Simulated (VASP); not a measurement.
# GaSb with LDA: from relaxation to properties

Wanted: the relaxed cell of GaSb and its properties. The steps: relaxing cell and atoms (LDA), second relaxation, single point with fields (LDA), bands along the symmetry lines (LDA), density of states (LDA), zone-centre phonons (LDA), independent-particle dielectric function (LDA) and total energy, forces and stress (LDA), changed input. The start is a computed cell from the Materials Project.

Main program and level: VASP 6.6.1; LDA; plane waves and PAW (Ga_d, Sb).

### Step 1. The starting structure

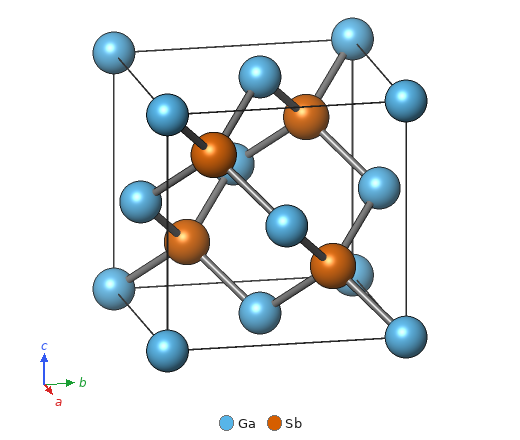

The starting structure, seen slightly off an axis (gallium blue, antimony orange). This picture shows the conventional cell, with its axes. Bonds to atoms that aren't drawn are left out. Some periodic images of atoms are drawn too.

Coordinates:

```xyz
2
Lattice="0.0000 3.0686 3.0686 3.0686 0.0000 3.0686 3.0686 3.0686 0.0000" Properties=species:S:1:pos:R:3 pbc="T T T"
Ga    0.0000    0.0000    0.0000
Sb    4.6029    4.6029    4.6029
```

### Step 2. Relaxing cell and atoms (LDA)

Properties are meant for the cell that this level of theory prefers, so cell and atoms are relaxed first (ISIF = 3) until forces and stress are small; EDIFFG sets the threshold. LDA, the lowest rung, knows the local density alone.

The input, INCAR:

```
SYSTEM = GaSb
PREC = Accurate
ENCUT = 400
EDIFF = 1E-06
NELM = 100
ISMEAR = 0
SIGMA = 0.05
LREAL = .FALSE.
ALGO = Normal
GGA = CA
NBANDS = 15
LORBIT = 11
LWAVE = .FALSE.
LCHARG = .FALSE.
KPAR = 2
IBRION = 2
NSW = 60
ISIF = 3
EDIFFG = -0.01
```

The input, POSCAR:

```
GaSb
1.0
    0.0000000000      3.0686043160      3.0686043160
    3.0686043160      0.0000000000      3.0686043160
    3.0686043160      3.0686043160      0.0000000000
Ga Sb
1 1
Direct
    0.0000000000      0.0000000000      0.0000000000
    0.7500000000      0.7500000000      0.7500000000
```

The input, KPOINTS:

```
Automatic mesh
0
Gamma
8 8 8
0 0 0
```

Potentials, in the order of the species: Ga_d and Sb (LDA family, release 64).

Command:

```sh
$ mpirun -np 2 vasp_std
```

Log:

```text
[banner, memory and clock lines left out]
running    2 mpi-ranks, on    1 nodes
 distrk:  each k-point on    1 cores,    2 groups
 distr:  one band on    1 cores,    1 groups

 POSCAR found type information on POSCAR GaSb
 POSCAR found :  2 types and       2 ions
 LDA part: xc-table for (Slater(with rela. corr.)+CA(PZ))
 , standard interpolation
 POSCAR, INCAR and KPOINTS ok, starting setup
 FFT: planning ... GRIDC
 FFT: planning ... GRID_SOFT
 FFT: planning ... GRID
 WAVECAR not read
 entering main loop
       N       E                     dE             d eps       ncg     rms          rms(c)
DAV:   1     0.760782297980E+02    0.76078E+02   -0.76942E+03   886   0.126E+03
DAV:   2    -0.313798863064E+01   -0.79216E+02   -0.76348E+02  1024   0.274E+02
DAV:   3    -0.867110091534E+01   -0.55331E+01   -0.55239E+01  1024   0.634E+01
DAV:   4    -0.876704500165E+01   -0.95944E-01   -0.95927E-01  1066   0.957E+00
DAV:   5    -0.876957161220E+01   -0.25266E-02   -0.25266E-02  1107   0.134E+00    0.326E+00
DAV:   6    -0.868541741578E+01    0.84154E-01   -0.73887E-02  1276   0.432E+00    0.188E+00
DAV:   7    -0.865163255518E+01    0.33785E-01   -0.47137E-02  1024   0.173E+00    0.289E-01
DAV:   8    -0.865129023906E+01    0.34232E-03   -0.45690E-03  1083   0.816E-01    0.884E-02
DAV:   9    -0.865137667698E+01   -0.86438E-04   -0.33835E-04  1030   0.163E-01    0.371E-02
DAV:  10    -0.865137040416E+01    0.62728E-05   -0.16129E-05  1172   0.339E-02    0.135E-02
DAV:  11    -0.865137264491E+01   -0.22407E-05   -0.44618E-06   989   0.198E-02    0.494E-03
DAV:  12    -0.865137261732E+01    0.27587E-07   -0.20077E-07   638   0.341E-03
   1 F= -.86513726E+01 E0= -.86512973E+01  d E =-.865137E+01
 curvature:   0.00 expect dE= 0.000E+00 dE for cont linesearch  0.000E+00
 trial: gam= 0.00000 g(F)=  0.285E-45 g(S)=  0.438E-01 ort = 0.000E+00 (trialstep = 0.100E+01)
 search vector abs. value=  0.438E-01
 bond charge predicted
       N       E                     dE             d eps       ncg     rms          rms(c)
DAV:   1    -0.919278978052E+01   -0.54142E+00   -0.62979E+00  1094   0.388E+01    0.420E+00
DAV:   2    -0.877348442310E+01    0.41931E+00   -0.86807E-01  1080   0.205E+01    0.182E+00
DAV:   3    -0.867957374441E+01    0.93911E-01   -0.75453E-02  1080   0.402E+00    0.515E-01
DAV:   4    -0.866716010855E+01    0.12414E-01   -0.10149E-02   956   0.106E+00    0.163E-01
DAV:   5    -0.866608983348E+01    0.10703E-02   -0.84542E-04  1052   0.328E-01    0.462E-02
DAV:   6    -0.866606609452E+01    0.23739E-04   -0.50845E-05  1227   0.754E-02    0.123E-02
DAV:   7    -0.866606234124E+01    0.37533E-05   -0.16141E-06  1031   0.137E-02    0.440E-03
DAV:   8    -0.866606249268E+01   -0.15144E-06   -0.19021E-07   547   0.464E-03
   2 F= -.86660625E+01 E0= -.86660616E+01  d E =-.146899E-01
 trial-energy change:   -0.014690  1 .order   -0.013910   -0.043820    0.016001
 step:   0.7473(harm=  0.7325)  dis= 0.00000  next Energy=    -8.668072 (dE=-0.167E-01)
 bond charge predicted
       N       E                     dE             d eps       ncg     rms          rms(c)
DAV:   1    -0.870112271279E+01   -0.35060E-01   -0.42447E-01  1087   0.110E+01    0.103E+00
DAV:   2    -0.867524682099E+01    0.25876E-01   -0.45456E-02  1080   0.389E+00    0.472E-01
DAV:   3    -0.866876093718E+01    0.64859E-02   -0.71420E-03  1094   0.137E+00    0.104E-01
DAV:   4    -0.866808025781E+01    0.68068E-03   -0.73934E-04  1123   0.365E-01    0.367E-02
DAV:   5    -0.866801403823E+01    0.66220E-04   -0.44825E-05  1038   0.784E-02    0.108E-02
DAV:   6    -0.866801185053E+01    0.21877E-05   -0.95477E-06   982   0.526E-02    0.390E-03
DAV:   7    -0.866801188358E+01   -0.33053E-07   -0.41674E-07   540   0.475E-03
   3 F= -.86680119E+01 E0= -.86679846E+01  d E =-.166393E-01
 curvature:  -0.37 expect dE=-0.200E-05 dE for cont linesearch -0.200E-05
 trial: gam=-0.01106 g(F)=  0.695E-45 g(S)=  0.549E-05 ort = 0.490E-03 (trialstep = 0.949E+00)
 search vector abs. value=  0.787E-09
 reached required accuracy - stopping structural energy minimisation
```

It took 9 s on 2 MPI ranks of Intel Xeon 6975P-C (Granite Rapids), shared host; peak memory 0.28 GiB.

The logs omit lines about the potential files and the build; timing stands in the text.

OUTCAR, selected parts (step 2):

```text
ion  position               nearest neighbor table
   1  0.000  0.000  0.000-   2 2.66   2 2.66   2 2.66   2 2.66
   2  0.750  0.750  0.750-   1 2.66   1 2.66   1 2.66   1 2.66

  LATTYP: Found a face centered cubic cell.
 ALAT       =     6.1372086320

 Subroutine GETGRP returns: Found 24 space group operations
 (whereof 24 operations were pure point group operations)

The static configuration has the point symmetry T_d .

 Found     29 irreducible k-points:

   k-points           NKPTS =     29   k-points in BZ     NKDIM =     29   number of bands    NBANDS=     15

   dimension x,y,z NGX =    28 NGY =   28 NGZ =   28
   dimension x,y,z NGXF=    56 NGYF=   56 NGZF=   56

   ENCUT  =  400.0 eV  29.40 Ry    5.42 a.u.   7.08  7.08  7.08*2*pi/ulx,y,z

   NELECT =      18.0000    total number of electrons

 k-points in reciprocal lattice and weights: Automatic mesh
   0.00000000  0.00000000  0.00000000       0.002
   0.12500000  0.00000000  0.00000000       0.016
   0.25000000  0.00000000  0.00000000       0.016
   0.37500000  0.00000000  0.00000000       0.016
   0.50000000  0.00000000  0.00000000       0.008
   0.12500000  0.12500000  0.00000000       0.012
   0.25000000  0.12500000  0.00000000       0.047
   0.37500000  0.12500000  0.00000000       0.047
   0.50000000  0.12500000  0.00000000       0.047
[...]
-0.37500000  0.50000000  0.12500000       0.023
  -0.25000000  0.50000000  0.25000000       0.012

 average (electrostatic) potential at core
       1 -66.5916       2 -88.3451

 E-fermi :   5.0912

 k-point     1 :       0.0000    0.0000    0.0000
  band No.  band energies     occupation
    ...
      5     -10.1349      2.00000
      6      -6.7243      2.00000
      7       5.0262      1.93387
      8       5.0262      1.93387
      9       5.0262      1.93386
     10       5.1367      0.19840
     11       7.7649      0.00000
     12       7.7649      0.00000
     13       7.7649      0.00000
     14      10.6651      0.00000
    ...

 k-point     2 :       0.1250    0.0000    0.0000
  band No.  band energies     occupation
    ...
      5     -10.1350      2.00000
      6      -6.5580      2.00000
      7       2.9864      2.00000
      8       4.7577      2.00000
      9       4.7577      2.00000
     10       6.0812      0.00000
     11       8.1252      0.00000
     12       8.1252      0.00000
     13       8.4438      0.00000
     14      11.5399      0.00000
    ...

 k-point     3 :       0.2500    0.0000    0.0000
  band No.  band energies     occupation
    ...
      5     -10.1353      2.00000
      6      -6.0831      2.00000
      7       0.8956      2.00000
      8       4.2880      2.00000
      9       4.2880      2.00000
     10       5.8124      0.00000
     11       8.6502      0.00000
     12       8.6502      0.00000
     13      10.2552      0.00000
     14      12.0810      0.00000
    ...

  Total       -0.0087067     -0.0087067     -0.0087067      0.0000000      0.0000000      0.0000000
  in kB       -0.2518366     -0.2518366     -0.2518366      0.0000000      0.0000000      0.0000000
  external PRESSURE =      -0.2518366 kB  Pullay stress =       0.0000000 kB

  energy-cutoff  :      400.00
  volume of cell :       55.39
      direct lattice vectors                 reciprocal lattice vectors
    -0.000000000  3.025560312  3.025560312    -0.165258646  0.165258646  0.165258646
     3.025560312  0.000000000  3.025560312     0.165258646 -0.165258646  0.165258646
     3.025560312  3.025560312 -0.000000000     0.165258646  0.165258646 -0.165258646

 POSITION                                       TOTAL-FORCE (eV/Angst)
 -----------------------------------------------------------------------------------
      0.00000      0.00000      0.00000         0.000000      0.000000      0.000000
      4.53834      4.53834      4.53834        -0.000000     -0.000000     -0.000000
 -----------------------------------------------------------------------------------
    total drift:                               -0.000001     -0.000001     -0.000001

  FREE ENERGIE OF THE ION-ELECTRON SYSTEM (eV)
  ---------------------------------------------------
  free  energy   TOTEN  =        -8.6680118836 eV

  energy  without entropy=       -8.6679572341  energy(sigma->0) =       -8.66798456

 reached required accuracy - stopping structural energy minimisation

 total charge
# of ion       s       p       d       tot
------------------------------------------
    1        0.918   0.800   9.966  11.685
    2        1.135   1.366   0.031   2.531
--------------------------------------------------
tot          2.053   2.166   9.997  14.216

[... 3 further parts left out ...]
```

The gap is read on the k-mesh alone, so it is an upper bound where the band edges lie off the mesh. The run keeps the 24 symmetry operations of its start, so it cannot find a distortion of lower symmetry.

Relaxation path:

| step | energy less that of the first step (eV) | largest force (eV/Å) | pressure (GPa) | volume (Å³) |
| --- | --- | --- | --- | --- |
| 1 | 0.0000 | 0.0000 | -2.16 | 57.79 |
| 2 | -0.0147 | 0.0000 | 0.83 | 54.60 |
| 3 | -0.0166 | 0.0000 | -0.03 | 55.39 |

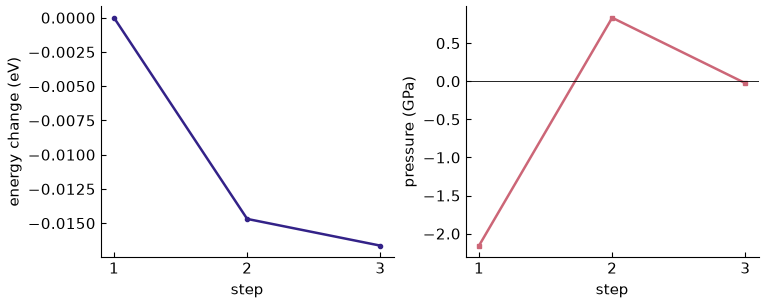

Energy and pressure along the relaxation.

| conventional cell, symmetrised | before | after | change |
| --- | --- | --- | --- |
| a (Å) | 6.137 | 6.051 | -1.4 % |
| b (Å) | 6.137 | 6.051 | -1.4 % |
| c (Å) | 6.137 | 6.051 | -1.4 % |
| volume (Å³/atom) | 28.89 | 27.70 | -4.1 % |

Final coordinates:

```xyz
2
Lattice="0.0000 3.0256 3.0256 3.0256 0.0000 3.0256 3.0256 3.0256 0.0000" Properties=species:S:1:pos:R:3 pbc="T T T"
Ga    0.0000    0.0000    0.0000
Sb    4.5383    4.5383    4.5383
```

This step gave:

```yaml
electrons: 18
bands: 15
irreducible_k_points: 29
symmetry_operations: 24
free_energy_toten: -8.668 eV
fermi_energy: 5.091 eV
pressure: -0.02518 GPa
metallic: no
valence_top_at_k: 0, 0, 0
conduction_bottom_at_k: 0, 0, 0
least_direct_gap_at_k: 0, 0, 0
scf_cycles_over_all_ionic_steps: 27
gap_on_the_k_mesh: 0.1105 eV
least_direct_gap_on_the_k_mesh: 0.1105 eV
```

It ends with forces that vanish by symmetry and a pressure of -0.03 GPa.

### Step 3. Second relaxation

A relaxation keeps the plane waves of the cell it began with, so it is repeated from the new cell, on a basis made for it.

INCAR is that of step 2.

The input, POSCAR:

```
GaSb
1.0
    0.0000000000      3.0255603118      3.0255603118
    3.0255603118      0.0000000000      3.0255603118
    3.0255603118      3.0255603118      0.0000000000
Ga Sb
1 1
Direct
    0.0000000000      0.0000000000      0.0000000000
    0.7500000000      0.7500000000      0.7500000000
```

KPOINTS is that of step 2.

Command:

```sh
$ mpirun -np 2 vasp_std
```

Log:

```text
[... set-up lines as in an earlier step ...]
 entering main loop
       N       E                     dE             d eps       ncg     rms          rms(c)
DAV:   1     0.714349308519E+02    0.71435E+02   -0.77137E+03   878   0.126E+03
DAV:   2    -0.346616529710E+01   -0.74901E+02   -0.72249E+02  1031   0.265E+02
DAV:   3    -0.869846406265E+01   -0.52323E+01   -0.52221E+01  1038   0.615E+01
DAV:   4    -0.879326906059E+01   -0.94805E-01   -0.94795E-01  1090   0.949E+00
DAV:   5    -0.879548823526E+01   -0.22192E-02   -0.22191E-02  1140   0.123E+00    0.344E+00
DAV:   6    -0.870319213083E+01    0.92296E-01   -0.76605E-02  1253   0.449E+00    0.200E+00
DAV:   7    -0.866602753889E+01    0.37165E-01   -0.54287E-02  1059   0.186E+00    0.298E-01
DAV:   8    -0.866576758141E+01    0.25996E-03   -0.48097E-03  1027   0.848E-01    0.104E-01
DAV:   9    -0.866584736351E+01   -0.79782E-04   -0.35161E-04  1090   0.167E-01    0.410E-02
DAV:  10    -0.866583946497E+01    0.78985E-05   -0.18735E-05  1088   0.375E-02    0.135E-02
DAV:  11    -0.866584183379E+01   -0.23688E-05   -0.43872E-06  1046   0.197E-02    0.548E-03
DAV:  12    -0.866584179541E+01    0.38382E-07   -0.21323E-07   624   0.353E-03
   1 F= -.86658418E+01 E0= -.86658144E+01  d E =-.866584E+01
 curvature:   0.00 expect dE= 0.000E+00 dE for cont linesearch  0.000E+00
 trial: gam= 0.00000 g(F)=  0.157E-44 g(S)=  0.275E-04 ort = 0.000E+00 (trialstep = 0.100E+01)
 search vector abs. value=  0.275E-04
 reached required accuracy - stopping structural energy minimisation
```

Run time: 4.2 s. Hardware: 2 MPI ranks; peak memory 0.27 GiB; 7.2 s of CPU time.

From OUTCAR (step 3):

```text
  LATTYP: Found a face centered cubic cell.
 ALAT       =     6.0511206236

The static configuration has the point symmetry T_d .

 Found     29 irreducible k-points:

   ENCUT  =  400.0 eV  29.40 Ry    5.42 a.u.   6.98  6.98  6.98*2*pi/ulx,y,z

   NELECT =      18.0000    total number of electrons

 E-fermi :   5.0911

 k-point     1 :       0.0000    0.0000    0.0000
  band No.  band energies     occupation
    ...
      5     -10.1338      2.00000
      6      -6.7244      2.00000
      7       5.0262      1.93363
      8       5.0262      1.93363
      9       5.0262      1.93362
     10       5.1365      0.19913
     11       7.7648      0.00000
     12       7.7648      0.00000
     13       7.7648      0.00000
     14      10.6651      0.00000
    ...

 k-point     2 :       0.1250    0.0000    0.0000
  band No.  band energies     occupation
    ...
      5     -10.1341      2.00000
      6      -6.5581      2.00000
      7       2.9863      2.00000
      8       4.7576      2.00000
      9       4.7576      2.00000
     10       6.0811      0.00000
     11       8.1251      0.00000
     12       8.1251      0.00000
     13       8.4437      0.00000
     14      11.5398      0.00000
    ...

  Total       -0.0194914     -0.0194914     -0.0194914      0.0000000      0.0000000      0.0000000
  in kB       -0.5637746     -0.5637746     -0.5637746      0.0000000      0.0000000      0.0000000
  external PRESSURE =      -0.5637746 kB  Pullay stress =       0.0000000 kB

  energy-cutoff  :      400.00
  volume of cell :       55.39
      direct lattice vectors                 reciprocal lattice vectors
     0.000000000  3.025560312  3.025560312    -0.165258646  0.165258646  0.165258646
     3.025560312  0.000000000  3.025560312     0.165258646 -0.165258646  0.165258646
     3.025560312  3.025560312  0.000000000     0.165258646  0.165258646 -0.165258646

  FREE ENERGIE OF THE ION-ELECTRON SYSTEM (eV)
  ---------------------------------------------------
  free  energy   TOTEN  =        -8.6658417954 eV

  energy  without entropy=       -8.6657869902  energy(sigma->0) =       -8.66581439

[... 7 parts as in an earlier step ...]

[... 6 further parts left out ...]
```

Little changed from the start: no atom moved by 0.005 Å and no cell edge by 0.1 %.

Numbers from this step:

```yaml
free_energy_toten: -8.666 eV
pressure: -0.05638 GPa
scf_cycles_over_all_ionic_steps: 12
gap_on_the_k_mesh: 0.1103 eV
least_direct_gap_on_the_k_mesh: 0.1103 eV
```

It ends with forces that vanish by symmetry and a pressure of -0.06 GPa. The volume moved by under 0.01 %: the run met its threshold at the first step.

(Part 1 of 3 ends here.)

[Lines on the potential files, build, host, timing and source positions are cut from VASP's logs without a mark.]

[Logs are printed without paths, hosts, clocks, repeated set-up lines and the standing remarks that a program may print on its own settings, such as how far it seeks lower states.]

[Hosts, paths, dates, database ids (printed as entryN), source tags and the programs' standing remarks are cut or masked in the printed files.]

[A measured line is paired with the nearest computed mode of its activity, which favours agreement.]

[In band tables of VASP the shares of atoms and orbitals are scaled to a sum of 1 inside the atoms' spheres.]
